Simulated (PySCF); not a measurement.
# CH7BSi: single-point calculation

System: CH7BSi (BH2(CH2SiH3)), SMILES [H]B([H])C[SiH3].
Method: BLYP/def2-SVP, RKS (PySCF 2.14.0).

The geometry comes from this level: GFN2-xTB.

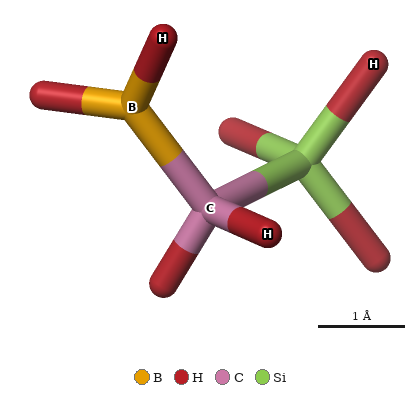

*The input geometry (stick view, seen at a tilt).*

Bond lengths as drawn: B–C 1.54 Å, B–H 1.17 Å, C–H 1.09 Å, C–Si 1.92 Å and H–Si 1.46 to 1.47 Å.

**The input (job.py)**
```python
from pyscf import gto, dft

molecule = gto.M(
    atom='geometry.xyz',
    verbose=4,
    spin=0,
    basis='def2-svp',
    max_memory=1860,
)

mf = dft.RKS(molecule, xc='blyp')
mf.grids.level = 4
mf.conv_tol = 1e-06
mf.kernel()

etot = mf.e_tot
print('E = %.10f Eh' % etot)
```

**File geometry.xyz**
```
10
CH7BSi
B      0.720560     1.201330    -0.652910
H      1.885460     1.211550    -0.530950
H      0.134450     2.214930    -0.618670
C     -0.037750    -0.134830    -0.799970
Si    -0.474090    -0.744380     0.964860
H     -0.982240    -0.056050    -1.337280
H      0.545330    -0.931140    -1.261650
H      0.737250    -0.968200     1.757020
H     -1.332500     0.220650     1.655470
H     -1.196470    -2.013860     0.824100
```

Launch command:
```bash
OMP_NUM_THREADS=1 python job.py
```

**What the program printed**
```
PySCF version 2.14.0

[INPUT] num. atoms = 10
[INPUT] num. electrons = 32
[INPUT] charge = 0
[INPUT] spin (= nelec alpha-beta = 2S) = 0
[INPUT] symmetry False subgroup None
[INPUT] Mole.unit = angstrom
[INPUT] Symbol           X                Y                Z      unit          X                Y                Z       unit  Magmom
[INPUT]  1 B      0.720560000000   1.201330000000  -0.652910000000 AA    1.361661056317   2.270184685224  -1.233821083990 Bohr   0.0
[INPUT]  2 H      1.885460000000   1.211550000000  -0.530950000000 AA    3.563003018822   2.289497686217  -1.003350085838 Bohr   0.0
[INPUT]  3 H      0.134450000000   2.214930000000  -0.618670000000 AA    0.254073677448   4.185611085083  -1.169116861485 Bohr   0.0
[INPUT]  4 C     -0.037750000000  -0.134830000000  -0.799970000000 AA   -0.071337161202  -0.254791773375  -1.511724207868 Bohr   0.0
[INPUT]  5 Si    -0.474090000000  -0.744380000000   0.964860000000 AA   -0.895900258395  -1.406674332604   1.823321148548 Bohr   0.0
[INPUT]  6 H     -0.982240000000  -0.056050000000  -1.337280000000 AA   -1.856164588593  -0.105919149282  -2.527092951858 Bohr   0.0
[INPUT]  7 H      0.545330000000  -0.931140000000  -1.261650000000 AA    1.030524347509  -1.759599583628  -2.384172965058 Bohr   0.0
[INPUT]  8 H      0.737250000000  -0.968200000000   1.757020000000 AA    1.393200585336  -1.829632833804   3.320286595383 Bohr   0.0
[INPUT]  9 H     -1.332500000000   0.220650000000   1.655470000000 AA   -2.518060060983   0.416968069385   3.128384907434 Bohr   0.0
[INPUT] 10 H     -1.196470000000  -2.013860000000   0.824100000000 AA   -2.261000616258  -3.805643853217   1.557323299254 Bohr   0.0

nuclear repulsion = 97.1412705581533
number of shells = 41
number of NR pGTOs = 133
number of NR cGTOs = 81
basis = def2-svp
ecp = {}

******** <class 'pyscf.dft.rks.RKS'> ********
method = RKS
initial guess = minao
damping factor = 0
level_shift factor = 0
DIIS = <class 'pyscf.scf.diis.CDIIS'>
diis_start_cycle = 1
diis_space = 8
diis_damp = 0
SCF conv_tol = 1e-06
SCF conv_tol_grad = None
SCF max_cycles = 50
direct_scf = True
direct_scf_tol = 1e-13
XC library pyscf.dft.libxc version 7.0.0
    S. Lehtola, C. Steigemann, M. J.T. Oliveira, and M. A.L. Marques.,  SoftwareX 7, 1–5 (2018)
XC functionals = blyp
    A. D. Becke.,  Phys. Rev. A 38, 3098 (1988)
    C. Lee, W. Yang, and R. G. Parr.,  Phys. Rev. B 37, 785 (1988)
    B. Miehlich, A. Savin, H. Stoll, and H. Preuss.,  Chem. Phys. Lett. 157, 200 (1989)
radial grids:
    Treutler-Ahlrichs [JCP 102, 346 (1995); DOI:10.1063/1.469408] (M4) radial grids

becke partition: Becke, JCP 88, 2547 (1988); DOI:10.1063/1.454033
pruning grids: <function nwchem_prune>
grids dens level: 4
symmetrized grids: False
atomic radii adjust function: <function treutler_atomic_radii_adjust>
small_rho_cutoff = 0
Set gradient conv threshold to 0.001
Initial guess from minao.
tot grids = 195592
init E= -356.236417685087
  HOMO = -0.348649500336801  LUMO = -0.13561837891751  gap/eV = 5.79687
cycle= 1 E= -356.36513882444  delta_E= -0.129  |g|= 0.446  |ddm|= 2.91
  HOMO = -0.185053425928569  LUMO = -0.0308715348564133  gap/eV = 4.19550
cycle= 2 E= -356.286182463687  delta_E= 0.079  |g|= 0.68  |ddm|= 1.25
  HOMO = -0.271652868315121  LUMO = -0.073900965729746  gap/eV = 5.38110
cycle= 3 E= -356.423533019244  delta_E= -0.137  |g|= 0.065  |ddm|= 0.846
  HOMO = -0.273917682323198  LUMO = -0.0761037703326872  gap/eV = 5.38279
cycle= 4 E= -356.424995101148  delta_E= -0.00146  |g|= 0.0179  |ddm|= 0.108
  HOMO = -0.274036288950691  LUMO = -0.0742949628763605  gap/eV = 5.43524
cycle= 5 E= -356.425098220775  delta_E= -0.000103  |g|= 0.00625  |ddm|= 0.0293
  HOMO = -0.274063716174895  LUMO = -0.074899091109025  gap/eV = 5.41955
cycle= 6 E= -356.42511281022  delta_E= -1.46e-05  |g|= 0.000537  |ddm|= 0.00876
  HOMO = -0.274000753937098  LUMO = -0.0748059276071671  gap/eV = 5.42037
cycle= 7 E= -356.425112952936  delta_E= -1.43e-07  |g|= 7.41e-05  |ddm|= 0.00109
  HOMO = -0.274009352163603  LUMO = -0.074828379444825  gap/eV = 5.41999
```

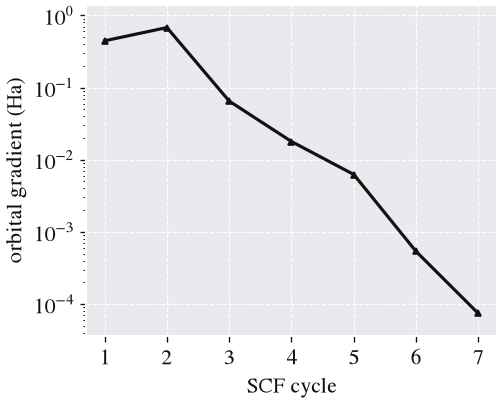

*Convergence of the self-consistent field: orbital gradient against the SCF cycle.*

The residual falls almost steadily, with no more than small rises.

```
Extra cycle  E= -356.425112953494  delta_E= -5.58e-10  |g|= 6.58e-05  |ddm|= 0.000239
converged SCF energy = -356.425112953494
E = -356.4251129535 Eh
```

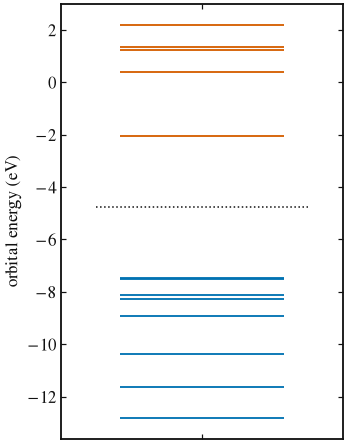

*Orbital energies near the frontier; the dotted line parts filled from empty levels, and levels within 0.02 eV of each other stand side by side.*

Highest filled −7.46 eV, lowest empty −2.04 eV, 5.42 eV apart.

**Key numbers**

```csv
quantity,value
outcome,converged
total energy,−356.425113 hartree
basis functions,81
HOMO,−7.46 eV
LUMO,−2.04 eV
dipole moment,0.90 D
hardware,"1 thread of AMD EPYC (Zen 3), 16 GiB of memory available, shared host"
wall time,6 s
peak memory,0.4 GiB
```
